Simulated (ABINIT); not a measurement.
# HgS (Cinnabar): G0W0 with and without spin-orbit coupling

Is the spin-orbit change of the gap of HgS (Cinnabar) the same in DFT and in GW?

Program: ABINIT 10.8.3. Level of theory: PBE and many-body steps on it, plane waves. Results are calculated unless marked as measured.

### Step 1. The structure

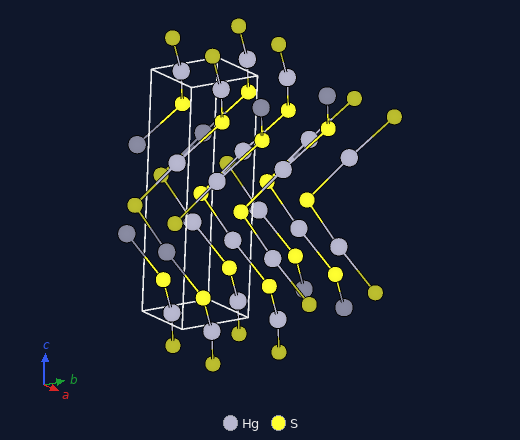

The cell as given, slightly off an axis (mercury light grey, sulfur yellow). 2×2×1 cells are drawn. Some periodic images of atoms are drawn too.

The cell and positions come from the Crystallography Open Database and are kept as given unless a step says otherwise. Spin-orbit coupling is left out unless a step names it.

### Step 2. Empty states on the mesh, 3×3×1 mesh, 123 bands

This step: ABINIT 10.8.3; DFT, PBE, plane waves, norm-conserving pseudopotentials.

The sums over transitions need many empty states on a uniform mesh; this step solves for them.

File run.abi:

```
acell 3*1.0 Angstrom
rprim 
  4.145000000008 -0.000000000002 0.000000000000
  -2.072500000002 3.589675298694 0.000000000000
  0.000000000000 0.000000000000 9.496000000000
ntypat 2
znucl 80 16
natom 6
typat 1 1 1 2 2 2
xred 
  0.719800000000 0.000000000000 0.666666666667
  0.000000000000 0.719800000000 0.333333333333
  0.280200000000 0.280200000000 -0.000000000000
  0.488900000000 0.000000000000 0.166666666667
  0.000000000000 0.488900000000 0.833333333333
  0.511100000000 0.511100000000 0.500000000000
pp_dirpath "pseudos"
pseudos "Hg.upf, S.upf"
ecut 29
ngkpt 3 3 1
nshiftk 1
shiftk 0 0 0
kptopt 1
chksymbreak 0
iscf -2
irdden 1
istwfk *1
nband 123
nbdbuf 10
tolwfr 1e-09
nstep 60
prtvol 0
indata_prefix "in"
outdata_prefix "out"
tmpdata_prefix "tmp"
```

On the command line:

```bash
$ OMP_NUM_THREADS=1 mpirun -n 3 abinit run.abi > log
```

Numbers of over 12 decimals in the logs are rounded to 6 here.

Log:

```text
.Version 10.8.3 of ABINIT. v10.8.2 released Aug 2026.

 Symmetries : space group P3_2 2 1 (#154); Bravais hP (primitive hexag.)
[... echo of the input left out ...]
== DATASET  1 ==================================================================
-   mpi_nproc: 3, omp_nthreads: 1 (-1 if OMP is not activated)

--- !DatasetInfo
iteration_state: {dtset: 1, }
dimensions: {natom: 6, nkpt: 3, mband: 123, nsppol: 1, nspinor: 1, nspden: 1, mpw: 7195, }
cutoff_energies: {ecut:  29.0, pawecutdg:  -1.0, }
[...]
1.30752    1.33939    1.33939    1.35602    1.35602    1.39292    1.40765    1.40765
   1.42732    1.43244    1.44571    1.46648    1.46648    1.47807    1.47808    1.50454
   1.51992    1.52166    1.53351
 prteigrs : prtvol=0 or 1, do not print more k-points.

== END DATASET(S) ==============================================================
================================================================================

 -outvars: echo values of variables after computation  --------
            nband         123
             nkpt           3
          spgroup         154
 [... the other variables as echoed above ...]

 Calculation completed.
```

Run time: 29 s. Hardware: 3 MPI ranks of Arm Neoverse V2, shared host; peak memory 0.3 GiB; 87 s of CPU time.

Numbers from this step:

| Property | Result |
| --- | --- |
| gap | 1.431 eV |
| k of the valence top | 0, 0, 0 |
| k of the conduction bottom | 0, 0, 0 |
| least direct gap | 1.431 eV |
| k points computed | 3 |
| lowest point of the top converged band, above the valence top | 32.37 eV |

On this mesh the gap is 1.431 eV.

The density comes from a self-consistent run that is not shown.

### Step 3. Screening, 3×3×1 mesh, 113 bands, screening to 95.2 eV

The RPA dielectric matrix is built and inverted for each q.

This step: RPA screening on PBE, plane waves, norm-conserving pseudopotentials.

run.abi: that of step 2 with these lines changed.

```diff
@@ -24,10 +24,11 @@
 chksymbreak 0
-iscf -2
-irdden 1
 istwfk *1
-nband 123
-nbdbuf 10
-tolwfr 1e-09
-nstep 60
-prtvol 0
+occopt 1
+irdwfk 1
+optdriver 3
+nband 113
+ecuteps 3.5
+inclvkb 0
+awtr 1
+symchi 1
 indata_prefix "in"
```

On the command line:

```bash
$ OMP_NUM_THREADS=1 mpirun -n 4 abinit run.abi > log
```

Log:

```text
.Version 10.8.3 of ABINIT. v10.8.2 released Aug 2026.

 Symmetries : space group P3_2 2 1 (#154); Bravais hP (primitive hexag.)
[... echo of the input left out ...]
== DATASET  1 ==================================================================
-   mpi_nproc: 4, omp_nthreads: 1 (-1 if OMP is not activated)

--- !DatasetInfo
iteration_state: {dtset: 1, }
dimensions: {natom: 6, nkpt: 3, mband: 113, nsppol: 1, nspinor: 1, nspden: 1, mpw: 7195, }
cutoff_energies: {ecut:  29.0, pawecutdg:  -1.0, }
electrons: {nelect:   7.80000000E+01, charge:   0.00000000E+00, occopt:   1.00000000E+00, tsmear:   1.00000000E-02, }

 SCREENING: Calculation of the susceptibility and dielectric matrices

 Based on a program developped by R.W. Godby, V. Olevano, G. Onida, and L. Reining.
 Incorporated in ABINIT by V. Olevano, G.-M. Rignanese, and M. Torrent.
.Using double precision arithmetic ; gwpc =  8

[... cell and pseudopotentials left out ...]
--------------------------------------------------------------------------------

 ==== K-mesh for the wavefunctions ====
 Number of points in the irreducible wedge :     3
[... list of points left out ...]
 Together with  6 symmetry operations and time-reversal symmetry
 yields     9 points in the full Brillouin Zone.

 ==== Q-mesh for the screening function ====
 Number of points in the irreducible wedge :     3
[... list of points left out ...]
 Together with  6 symmetry operations and time-reversal symmetry
 yields     9 points in the full Brillouin Zone.

 setmesh: FFT mesh size selected  =    24x   24x   60
          total number of points  =        34560

 vcoul_init : cutoff-mode = AUXILIARY_FUNCTION
 q-points for optical limit:   1
     1)      0.000010    0.000020    0.000030

- screening: taking advantage of time-reversal symmetry
- Maximum band index for partially occupied states nbvw = 39
- Remaining bands to be divided among processors   nbcw = 74
- Number of bands treated by each node ~18

 Number of electrons calculated from density =   78.0000; Expected =   78.0000
 average of density, n =  0.081805
 r_s =    1.4290
 omega_plasma =   27.5895 [eV]

 calculating chi0 at frequencies [eV] :
  1    0.000000E+00    0.000000E+00
  2    0.000000E+00    2.758954E+01

--------------------------------------------------------------------------------
  q-point number  1        q = ( 0.000000, 0.000000, 0.000000) [r.l.u.]
--------------------------------------------------------------------------------
[... chi0 elements left out ...]
 For q-point:  0.000010 0.000020 0.000030
  dielectric constant =   9.1583
  dielectric constant without local fields =  10.6796

  Average fulfillment of the sum rule on Im[epsilon] for q-point    1 :     45.51  [%]
[... wings left out ...]
  q-point number  2        q = ( 0.333333, 0.000000, 0.000000) [r.l.u.]
--------------------------------------------------------------------------------
[... chi0 elements left out ...]
  Average fulfillment of the sum rule on Im[epsilon] for q-point    2 :     46.96  [%]

 [... 1 further q-points ...]
```

Wall time 8.3 s (4 MPI ranks); peak memory 0.72 GiB; 33 s of CPU time.

Numbers from this step:

- ε∞ with local fields, on this mesh, along the program's q direction: 9.158
- the same without local fields: 10.68
- plasma frequency: 27.59 eV
- plane waves in the screening matrix: 309

Local fields lower ε∞ by 14 %. On a Γ-centred mesh this coarse the value itself is usually too large, while a short band sum pulls it down.

### Step 4. Scalar-relativistic

The self-energy is evaluated for the states that the input lists, and the levels follow from it, in one-shot runs by the linearised quasiparticle equation.

This step: G0W0 on PBE, plane waves, norm-conserving pseudopotentials.

run.abi: that of step 3 with these lines changed.

```diff
@@ -27,8 +27,15 @@
 irdwfk 1
-optdriver 3
+optdriver 4
 nband 113
+gwcalctyp 0
+ecutsigx 29
+symsigma 1
+nkptgw 1
+kptgw 
+  0.0000000000 0.0000000000 0.0000000000
+bdgw 
+  38 42
 ecuteps 3.5
-inclvkb 0
-awtr 1
-symchi 1
+irdscr 1
+ppmodel 1
 indata_prefix "in"
```

Log:

```text
.Version 10.8.3 of ABINIT. v10.8.2 released Aug 2026.

 Symmetries : space group P3_2 2 1 (#154); Bravais hP (primitive hexag.)
[... echo of the input left out ...]
== DATASET  1 ==================================================================
-   mpi_nproc: 4, omp_nthreads: 1 (-1 if OMP is not activated)

--- !DatasetInfo
iteration_state: {dtset: 1, }
dimensions: {natom: 6, nkpt: 3, mband: 113, nsppol: 1, nspinor: 1, nspden: 1, mpw: 7195, }
cutoff_energies: {ecut:  29.0, pawecutdg:  -1.0, }
electrons: {nelect:   7.80000000E+01, charge:   0.00000000E+00, occopt:   1.00000000E+00, tsmear:   1.00000000E-02, }

 SIGMA: Calculation of the GW corrections

 Based on a program developped by R.W. Godby, V. Olevano, G. Onida, and L. Reining.
 Incorporated in ABINIT by V. Olevano, G.-M. Rignanese, and M. Torrent.
.Using double precision arithmetic ; gwpc =  8

[... cell and pseudopotentials left out ...]
--------------------------------------------------------------------------------

 ==== K-mesh for the wavefunctions ====
 Number of points in the irreducible wedge :     3
[... list of points left out ...]
 Together with  6 symmetry operations and time-reversal symmetry
 yields     9 points in the full Brillouin Zone.

 ==== Q-mesh for screening function ====
 Number of points in the irreducible wedge :     3
[... list of points left out ...]
 Together with  6 symmetry operations and time-reversal symmetry
 yields     9 points in the full Brillouin Zone.

 vcoul_init : cutoff-mode = AUXILIARY_FUNCTION
 q-points for optical limit:   1
     1)      0.000010    0.000020    0.000030
 setmesh: FFT mesh size selected  =    36x   36x   90
          total number of points  =       116640

 Number of electrons calculated from density =   78.0000; Expected =   78.0000
 average of density, n =  0.081805
 r_s =    1.4290
 omega_plasma =   27.5895 [eV]

 === KS Band Gaps ===
  >>>> For spin  1
   Minimum direct gap =   1.4304 [eV], located at k-point      :   0.0000  0.0000  0.0000
   Fundamental gap    =   1.4304 [eV], Top of valence bands at :   0.0000  0.0000  0.0000
                                       Bottom of conduction at :   0.0000  0.0000  0.0000
 SIGMA fundamental parameters:
 PLASMON POLE MODEL  1
 number of plane-waves for SigmaX                 7195
 number of plane-waves for SigmaC and W            309
 number of plane-waves for wavefunctions          7195
 number of bands                                   113
 number of independent spin polarizations            1
 number of spinorial components                      1
 number of k-points in IBZ                           3
 number of q-points in IBZ                           3
 number of symmetry operations                       6
 number of k-points in BZ                            9
 number of q-points in BZ                            9
 number of frequencies for dSigma/dE                 9
 frequency step for dSigma/dE [eV]                0.25
 number of omega for Sigma on real axis              0
 max omega for Sigma on real axis  [eV]           0.00
 zcut for avoiding poles [eV]                     0.10

 EPSILON^-1 parameters (SCR file):
 dimension of the eps^-1 matrix on file            309
 dimension of the eps^-1 matrix used               309
 number of plane-waves for wavefunctions          7195
 number of bands                                   113
 number of q-points in IBZ                           3
 number of frequencies                               2
 number of real frequencies                          1
 number of imag frequencies                          1

 matrix elements of self-energy operator (all in [eV])

 Perturbative Calculation

--- !SelfEnergy_ee
iteration_state: {dtset: 1, }
kpoint     : [   0.000,    0.000,    0.000, ]
spin       : 1
KS_gap     :    1.430
QP_gap     :    2.308
Delta_QP_KS:    0.877
data: !SigmaeeData |
     Band     E0 <VxcDFT>   SigX SigC(E0)      Z dSigC/dE  Sig(E)    E-E0       E
       38   5.547 -14.916 -17.893   2.913   0.785  -0.274 -14.966  -0.051   5.497
       39   5.547 -14.916 -17.893   2.913   0.785  -0.274 -14.966  -0.051   5.497
       40   6.978 -14.967 -11.569  -2.367   0.802  -0.247 -14.140   0.827   7.805
       41   8.923 -11.779  -7.647  -3.272   0.815  -0.228 -11.079   0.700   9.623
       42   8.923 -11.779  -7.647  -3.272   0.815  -0.228 -11.079   0.700   9.623

== END DATASET(S) ==============================================================
================================================================================

 -outvars: echo values of variables after computation  --------
           etotal      0.0000000000E+00
            nband         113
             nkpt           3
          spgroup         154
 [... the other variables as echoed above ...]

 Calculation completed.
```

It took 4.7 s on 4 MPI ranks; peak memory 0.72 GiB.

Numbers from this step:

| Item | Value |
| --- | --- |
| G0W0 gap on the points computed | 2.308 eV |
| starting gap on the mesh | 1.431 eV |
| k of the valence top | 0, 0, 0 |
| k of the conduction bottom | 0, 0, 0 |
| Z at the valence top | 0.785 |
| Z at the conduction bottom | 0.802 |
| least direct G0W0 gap on the computed points | 2.308 eV |

The gap on the mesh goes from 1.43 eV to 2.31 eV, a correction of +0.88 eV.

### Step 5. Empty states on the mesh, 3×3×1 mesh, 248 bands

This step: DFT, PBE with spin-orbit coupling, plane waves, norm-conserving pseudopotentials.

run.abi: that of step 4 with these lines changed.

```diff
@@ -19,2 +19,3 @@
 ecut 29
+nspinor 2
 ngkpt 3 3 1
@@ -24,18 +25,10 @@
 chksymbreak 0
+iscf -2
+irdden 1
 istwfk *1
-occopt 1
-irdwfk 1
-optdriver 4
-nband 113
-gwcalctyp 0
-ecutsigx 29
-symsigma 1
-nkptgw 1
-kptgw 
-  0.0000000000 0.0000000000 0.0000000000
-bdgw 
-  38 42
-ecuteps 3.5
-irdscr 1
-ppmodel 1
+nband 248
+nbdbuf 22
+tolwfr 1e-09
+nstep 60
+prtvol 0
 indata_prefix "in"
```

On the command line:

```bash
$ OMP_NUM_THREADS=1 mpirun -n 3 abinit run.abi > log
```

Log:

```text
.Version 10.8.3 of ABINIT. v10.8.2 released Aug 2026.

 Symmetries : space group P3_2 2 1 (#154); Bravais hP (primitive hexag.)
[... echo of the input left out ...]
== DATASET  1 ==================================================================
-   mpi_nproc: 3, omp_nthreads: 1 (-1 if OMP is not activated)

--- !DatasetInfo
iteration_state: {dtset: 1, }
dimensions: {natom: 6, nkpt: 3, mband: 248, nsppol: 1, nspinor: 2, nspden: 1, mpw: 7195, }
cutoff_energies: {ecut:  29.0, pawecutdg:  -1.0, }
[...]
1.46646    1.46646    1.47360    1.47360    1.48318    1.48318    1.50295    1.50296
   1.51859    1.51870    1.52015    1.52105    1.53246    1.53351    1.53546    1.54103
 prteigrs : prtvol=0 or 1, do not print more k-points.

== END DATASET(S) ==============================================================
================================================================================

 -outvars: echo values of variables after computation  --------
            nband         248
             nkpt           3
          spgroup         154
 [... the other variables as echoed above ...]

 Calculation completed.
```

Elapsed: 3.5 min, on 3 MPI ranks; peak memory 0.46 GiB.

This step gave:

* gap: 1.431 eV
* k of the valence top: 0, 0, 0
* k of the conduction bottom: 0, 0, 0
* least direct gap: 1.431 eV
* k points computed: 3
* lowest point of the top converged band, above the valence top: 32.36 eV

On this mesh the gap is 1.431 eV.

The density comes from a self-consistent run that is not shown, made with spin-orbit coupling and fully relativistic files.

### Step 6. Screening, 3×3×1 mesh, 226 bands, screening to 95.2 eV

This step: RPA screening on PBE with spin-orbit coupling, plane waves, norm-conserving pseudopotentials.

run.abi: that of step 5 with these lines changed.

```diff
@@ -25,10 +25,11 @@
 chksymbreak 0
-iscf -2
-irdden 1
 istwfk *1
-nband 248
-nbdbuf 22
-tolwfr 1e-09
-nstep 60
-prtvol 0
+occopt 1
+irdwfk 1
+optdriver 3
+nband 226
+ecuteps 3.5
+inclvkb 0
+awtr 1
+symchi 1
 indata_prefix "in"
```

On the command line:

```bash
$ OMP_NUM_THREADS=1 mpirun -n 4 abinit run.abi > log
```

Log:

```text
.Version 10.8.3 of ABINIT. v10.8.2 released Aug 2026.

 Symmetries : space group P3_2 2 1 (#154); Bravais hP (primitive hexag.)
[... echo of the input left out ...]
== DATASET  1 ==================================================================
-   mpi_nproc: 4, omp_nthreads: 1 (-1 if OMP is not activated)

--- !DatasetInfo
iteration_state: {dtset: 1, }
dimensions: {natom: 6, nkpt: 3, mband: 226, nsppol: 1, nspinor: 2, nspden: 1, mpw: 7195, }
cutoff_energies: {ecut:  29.0, pawecutdg:  -1.0, }
electrons: {nelect:   7.80000000E+01, charge:   0.00000000E+00, occopt:   1.00000000E+00, tsmear:   1.00000000E-02, }

 SCREENING: Calculation of the susceptibility and dielectric matrices

 Based on a program developped by R.W. Godby, V. Olevano, G. Onida, and L. Reining.
 Incorporated in ABINIT by V. Olevano, G.-M. Rignanese, and M. Torrent.
.Using double precision arithmetic ; gwpc =  8

[... cell and pseudopotentials left out ...]
--------------------------------------------------------------------------------

 ==== K-mesh for the wavefunctions ====
 Number of points in the irreducible wedge :     3
[... list of points left out ...]
 Together with  6 symmetry operations and time-reversal symmetry
 yields     9 points in the full Brillouin Zone.

 ==== Q-mesh for the screening function ====
 Number of points in the irreducible wedge :     3
[... list of points left out ...]
 Together with  6 symmetry operations and time-reversal symmetry
 yields     9 points in the full Brillouin Zone.

 setmesh: FFT mesh size selected  =    24x   24x   60
          total number of points  =        34560

 vcoul_init : cutoff-mode = AUXILIARY_FUNCTION
 q-points for optical limit:   1
     1)      0.000010    0.000020    0.000030

- screening: taking advantage of time-reversal symmetry
- Maximum band index for partially occupied states nbvw = 78
- Remaining bands to be divided among processors   nbcw = 148
- Number of bands treated by each node ~37

 Number of electrons calculated from density =   78.0000; Expected =   78.0000
 average of density, n =  0.081805
 r_s =    1.4290
 omega_plasma =   27.5895 [eV]

 calculating chi0 at frequencies [eV] :
  1    0.000000E+00    0.000000E+00
  2    0.000000E+00    2.758954E+01

--------------------------------------------------------------------------------
  q-point number  1        q = ( 0.000000, 0.000000, 0.000000) [r.l.u.]
--------------------------------------------------------------------------------
[... chi0 elements left out ...]
 For q-point:  0.000010 0.000020 0.000030
  dielectric constant =   9.3197
  dielectric constant without local fields =  10.8276

  Average fulfillment of the sum rule on Im[epsilon] for q-point    1 :     45.66  [%]
[... wings left out ...]
  q-point number  2        q = ( 0.333333, 0.000000, 0.000000) [r.l.u.]
--------------------------------------------------------------------------------
[... chi0 elements left out ...]
  Average fulfillment of the sum rule on Im[epsilon] for q-point    2 :     47.98  [%]

 [... 1 further q-points ...]
```

Elapsed: 60 s, on 4 MPI ranks; peak memory 2 GiB.

Numbers from this step:

| Quantity | Value |
| --- | --- |
| ε∞ with local fields, on this mesh, along the program's q direction | 9.320 |
| the same without local fields | 10.83 |
| plasma frequency | 27.59 eV |
| plane waves in the screening matrix | 309 |

(Continued in part 2 of 2.)

[Paths, hosts, dates, memory and timing lines, banners, echoed tables and standing remarks are left out of the program output.]

[Logs are printed without paths, hosts, clocks, repeated set-up lines and the standing remarks that a program may print on its own settings, such as how far it seeks lower states.]

[Runs of the session that timed out or met a known fault of the program may be left out.]

[Hosts, paths, dates, database ids (printed as entryN), source tags and the programs' standing remarks are cut or masked in the printed files.]

[G0W0 gaps are taken among the corrected bands and points alone; a level outside them can change the order at an edge.]

[Where the unnamed code stands beside ABINIT at settings called matched, ABINIT's density can come from a denser mesh and the files from another edition; pairs whose starting gaps differed by over 0.03 eV were left out, so agreement reads better than it is.]
